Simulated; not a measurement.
**GeH₂ (triplet): one geometry, many settings at distance Ge1–H2 = 1.540 Å**

Aim: run GeH₂ (triplet) at one geometry under a spread of methods and options, and see what each costs and gives.

Method: the settings change from run to run; program: unnamed code, Gaussian basis.

21 further runs of the same task are left out: 17 that didn't finish, 4 set aside as unsound or not needed.

### 1 The geometry

The geometry derives from a PBE0/def2-TZVP stationary point (not a proven minimum). One bond is set to the value named and the two fragments are kept rigid. No spin-orbit coupling is included. The filled d shell of Ge may be among the frozen orbitals whatever the setting's name suggests; the logs give the count.

3 atoms, charge 0, spin multiplicity 3.

Atoms are counted from 1 here; the program's logs count them from 0.

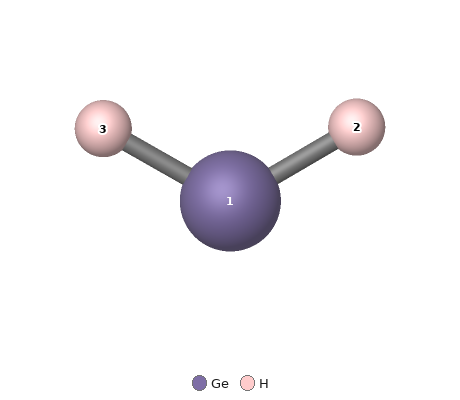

The structure; germanium purple, hydrogen pink; atoms are numbered from 1 in the order of the file.

### 2 MP2 on ROHF/cc-pVDZ

The input, in.yaml:

```yaml
crystal:
  periodic: [false, false, false]
  atoms:
    - {symbol: Ge, position_ang: [0.000000, -0.020787, 0.000000]}
    - {symbol: H, position_ang: [0.000000, 0.749032, -1.334401]}
    - {symbol: H, position_ang: [0.000000, 0.749032, 1.334401]}
basis:
  gaussian: {orbitals: cc-pVDZ, fitting: {mean_field: def2-universal-jkfit}}
magnetization: {spin_polarized: false, initial_magnetization: 2}
correlation: {method: mp2, electrons: valence}
output: {forces: true}
```

Command:

```bash
$ dft run in.yaml --threads 1 --pin off --events-out ev --progress --plain --max-ram 2393MiB
```

What it wrote:

```text
Functional definition: HF
  name "HF"
  cite "Fock, Z. Phys. 61, 126 (1930) doi:10.1007/BF01340294"
  parent pbe
  exchange = exact_x
  correlation = 0
302 factors; integrals over basis functions are off by at most 3.9e-1 eV
mean field evaluation 1: about -56501.8770 eV, gradient 7.2e0 eV
mean field evaluation 2: about -56502.3808 eV, gradient 2.2e0 eV
mean field evaluation 4: about -56502.4519 eV, gradient 1.6e-1 eV
mean field -56502.45240269 eV, -2076.4268270610 hartree, gradient 3.0e-6 eV, S^2 2.000000; 0 other end points of the search recorded, 0 dependent functions left out
mean field evaluation 8: about -56501.9312 eV, gradient 6.2e0 eV
9 core orbitals not correlated: weight in the atoms' cores, before any rotation towards them, 1.000 or more for the frozen orbitals, at most 0.000 for the correlated occupied ones
reference -56502.45240269 eV, -2076.4268270610 hartree; 9, 7 occupied and 19, 21 virtual orbitals, 302 factors
second order -2.38112676 eV of doubles, -0.03984060 eV of singles
the calculation of the forces begins
Total energy: -56504.87337005 eV, -2076.5157959705 hartree
Atom 0 at     0.000000    -0.020787     0.000000 Å, force    -0.000000     0.130844     0.000000 eV/Å
Atom 1 at     0.000000     0.749032    -1.334401 Å, force     0.000000    -0.065422     0.149567 eV/Å
Atom 2 at     0.000000     0.749032     1.334401 Å, force    -0.000000    -0.065422    -0.149567 eV/Å
Dipole moment:     0.000000    -0.013699    -0.000000 e Å
```

It took 0.39 s on 1 thread of Arm Neoverse V1, shared host.

### 3 MP2 on ROHF/cc-pVDZ

in.yaml, as its differences from that of step 2:

```diff
@@ -7,5 +7,5 @@
 basis:
-  gaussian: {orbitals: cc-pVDZ, fitting: {mean_field: def2-universal-jkfit}}
+  gaussian: {orbitals: cc-pVDZ}
 magnetization: {spin_polarized: false, initial_magnetization: 2}
-correlation: {method: mp2, electrons: valence}
+correlation: {method: mp2, electrons: outside_noble_gas}
 output: {forces: true}
```

Same command.

What it wrote, cut to the lines that bear on the results:

```text
Functional definition: HF
  name "HF"
  cite "Fock, Z. Phys. 61, 126 (1930) doi:10.1007/BF01340294"
  parent pbe
[...]
413 factors; integrals over basis functions are off by at most 1.2e-3 eV
[...]
mean field -56502.45335269 eV, -2076.4268619729 hartree, gradient 2.1e-6 eV, S^2 2.000000; 0 other end points of the search recorded, 0 dependent functions left out
[...]
14 core orbitals not correlated: weight in the atoms' cores, before any rotation towards them, 1.000 or more for the frozen orbitals, at most 0.000 for the correlated occupied ones
reference -56502.45335269 eV, -2076.4268619729 hartree; 4, 2 occupied and 19, 21 virtual orbitals, 413 factors
second order -1.90281300 eV of doubles, -0.03045345 eV of singles
[...]
Total energy: -56504.38661914 eV, -2076.4979082047 hartree
Atom 0 at     0.000000    -0.020787     0.000000 Å, force    -0.000000     0.013344    -0.000000 eV/Å
Atom 1 at     0.000000     0.749032    -1.334401 Å, force    -0.000000    -0.006672     0.062174 eV/Å
Atom 2 at     0.000000     0.749032     1.334401 Å, force     0.000000    -0.006672    -0.062174 eV/Å
Dipole moment:     0.000000    -0.018300    -0.000000 e Å
```

Wall time 0.69 s (1 thread of Arm Neoverse V1, shared host).

### 4 CCSD(T) on UHF/cc-pVDZ

The input, in.yaml:

```yaml
crystal:
  periodic: [false, false, false]
  atoms:
    - {symbol: Ge, position_ang: [0.000000, -0.020787, 0.000000]}
    - {symbol: H, position_ang: [0.000000, 0.749032, -1.334401]}
    - {symbol: H, position_ang: [0.000000, 0.749032, 1.334401]}
basis:
  gaussian: {orbitals: cc-pVDZ, point_charges: [{charge: 0.50, position_ang: [3.992, 0.768, 0.105]}]}
magnetization: {spin_polarized: true, initial_magnetization: 2}
correlation: {method: ccsd_t, electrons: outside_noble_gas}
output: {forces: true}
```

Launched as before.

What it wrote, cut to the lines that bear on the results:

```text
Functional definition: HF
  name "HF"
  cite "Fock, Z. Phys. 61, 126 (1930) doi:10.1007/BF01340294"
  parent pbe
[...]
413 factors; integrals over basis functions are off by at most 1.2e-3 eV
[...]
mean field -56502.56636404 eV, -2076.4310150634 hartree, gradient 2.4e-6 eV, S^2 2.005126; 0 other end points of the search recorded, 0 dependent functions left out
14 core orbitals not correlated: weight in the atoms' cores, before any rotation towards them, 0.999 or more for the frozen orbitals, at most 0.000 for the correlated occupied ones
reference -56502.56636404 eV, -2076.4310150634 hartree; 4, 2 occupied and 19, 21 virtual orbitals, 413 factors
second order -1.88901245 eV of doubles, -0.00000000 eV of singles
cycle   1  -2.28957056 eV  change   -4.0e-1 eV  update   5.0e-2
[...]
cycle  10  -2.45547650 eV  change   -1.2e-6 eV  update   1.4e-6
perturbative correction -0.04746312 eV, -0.0017442373 hartree
[...]
Total energy: -56505.06930365 eV, -2076.5229963976 hartree
Atom 0 at     0.000000    -0.020787     0.000000 Å, force     0.076971    -0.159573    -0.002694 eV/Å
Atom 1 at     0.000000     0.749032    -1.334401 Å, force    -0.015159     0.085958    -0.087173 eV/Å
Atom 2 at     0.000000     0.749032     1.334401 Å, force    -0.016590     0.088673     0.091535 eV/Å
Dipole moment:    -0.095503    -0.020817    -0.003244 e Å
```

It took 1.1 s on 1 thread of Arm Neoverse V1, shared host.

From the report: ⟨S²⟩ of the determinant 2.005 (pure triplet: 2.00); correlation -2.5029 eV; T1 0.013; largest double amplitude 0.05.

### 5 NEVPT2(10,6)/cc-pVDZ

The input, in.yaml:

```yaml
crystal:
  periodic: [false, false, false]
  atoms:
    - {symbol: Ge, position_ang: [0.000000, -0.020787, 0.000000]}
    - {symbol: H, position_ang: [0.000000, 0.749032, -1.334401]}
    - {symbol: H, position_ang: [0.000000, 0.749032, 1.334401]}
basis:
  gaussian: {orbitals: cc-pVDZ}
magnetization: {spin_polarized: false, initial_magnetization: 2}
hamiltonian: {pseudopotentials: {relativity: none}}
correlation: {method: sc_nevpt2, electrons: all, active_space: {window: {electrons: 10, orbitals: 6}}}
```

Same command.

What it wrote:

```text
Functional definition: HF
  name "HF"
  cite "Fock, Z. Phys. 61, 126 (1930) doi:10.1007/BF01340294"
  parent pbe
  exchange = exact_x
  correlation = 0
413 factors; integrals over basis functions are off by at most 1.2e-3 eV
mean field evaluation 1: about -56501.8763 eV, gradient 7.2e0 eV
mean field evaluation 2: about -56501.8775 eV, gradient 7.2e0 eV
mean field evaluation 4: about -56502.4477 eV, gradient 7.2e-1 eV
mean field evaluation 8: about -56502.4534 eV, gradient 6.7e-4 eV
mean field -56502.45335269 eV, -2076.4268619729 hartree, gradient 2.1e-6 eV, S^2 2.000000; 0 other end points of the search recorded, 0 dependent functions left out
reference -56502.45335269 eV, -2076.4268619729 hartree; 18, 16 occupied and 19, 21 virtual orbitals, 413 factors
state -56502.45385646 eV, -2076.4268804860 hartree
state -56502.45385646 eV, -2076.4268804860 hartree; corrected -56504.41897715 eV, -2076.4990973395 hartree
WARN: 4 active orbitals are nearly empty or full. The corrections depend on them more than the energy does, and are more stable in an active space without them
Total energy: -56504.41897715 eV, -2076.4990973395 hartree
```

Wall time 2.7 s (1 thread of Arm Neoverse V1, shared host).

From the report: 18 determinants; active occupations 2.00, 2.00, 2.00, 2.00, 1.00, 1.00. The report marks this result as in doubt.

### 6 BCCD on UHF/cc-pVDZ

The input, in.yaml:

```yaml
crystal:
  periodic: [false, false, false]
  atoms:
    - {symbol: Ge, position_ang: [0.000000, -0.020787, 0.000000]}
    - {symbol: H, position_ang: [0.000000, 0.749032, -1.334401]}
    - {symbol: H, position_ang: [0.000000, 0.749032, 1.334401]}
basis:
  gaussian: {orbitals: cc-pVDZ, fitting: {mean_field: def2-universal-jkfit}}
magnetization: {spin_polarized: true, initial_magnetization: 2}
correlation: {method: bccd, electrons: all}
output: {forces: true}
```

The command is unchanged.

What it wrote, cut to the lines that bear on the results:

```text
Functional definition: HF
  name "HF"
  cite "Fock, Z. Phys. 61, 126 (1930) doi:10.1007/BF01340294"
  parent pbe
[...]
302 factors; integrals over basis functions are off by at most 3.9e-1 eV
[...]
mean field -56502.51041169 eV, -2076.4289588524 hartree, gradient 1.9e-6 eV, S^2 2.005160; 0 other end points of the search recorded, 0 dependent functions left out
reference -56502.51041169 eV, -2076.4289588524 hartree; 18, 16 occupied and 19, 21 virtual orbitals, 302 factors
second order -2.61341192 eV of doubles, -0.00000000 eV of singles
cycle   1  -2.96992839 eV  change   -3.6e-1 eV  update   5.3e-2
[...]
cycle  11  -3.15118961 eV  change    2.3e-7 eV  update   1.3e-6
[...]
Total energy: -56505.66160129 eV, -2076.5447629345 hartree
Atom 0 at     0.000000    -0.020787     0.000000 Å, force    -0.000000    -0.003372    -0.000000 eV/Å
Atom 1 at     0.000000     0.749032    -1.334401 Å, force     0.000000     0.001686     0.028740 eV/Å
Atom 2 at     0.000000     0.749032     1.334401 Å, force    -0.000000     0.001686    -0.028740 eV/Å
Dipole moment:     0.000000    -0.010366     0.000000 e Å
```

It took 6.5 s on 1 thread of Arm Neoverse V1, shared host.

From the report: ⟨S²⟩ of the determinant 2.005 (pure triplet: 2.00); correlation -3.1512 eV; largest double amplitude 0.05.

### 7 All runs side by side

Where basis and cores are those of an earlier FCI/cc-pVDZ run (-56505.0178 eV), and the state is the same kind, the miss against it is given. † marks a result that the program doubts.

| level | correlated | functions | energy (eV) | from FCI (meV) | time |
| --- | --- | --- | --- | --- | --- |
| MP2 on ROHF/cc-pVDZ | valence | 37 | -56504.8734 |  | 0.39 s |
| MP2 on ROHF/cc-pVDZ | outside noble gas | 37 | -56504.3866 | 631.2 | 0.69 s |
| CCSD(T) on UHF/cc-pVDZ (beside a point charge) | outside noble gas | 37 | -56505.0693 |  | 1.1 s |
| NEVPT2(10,6)/cc-pVDZ † | all | 37 | -56504.4190 |  | 2.7 s |
| BCCD on UHF/cc-pVDZ | all | 37 | -56505.6616 |  | 6.5 s |

### 8 Outcome

| quantity | value |
| --- | --- |
| runs | 5 |
| quickest | MP2 on ROHF/cc-pVDZ, 0.39 s |
| slowest | BCCD on UHF/cc-pVDZ, 6.5 s |

Total energies in different bases, with other cores or another treatment of relativity can't be set against each other. BCCD on UHF/cc-pVDZ took 17 times as long as MP2 on ROHF/cc-pVDZ; the jobs differ in more than the method.
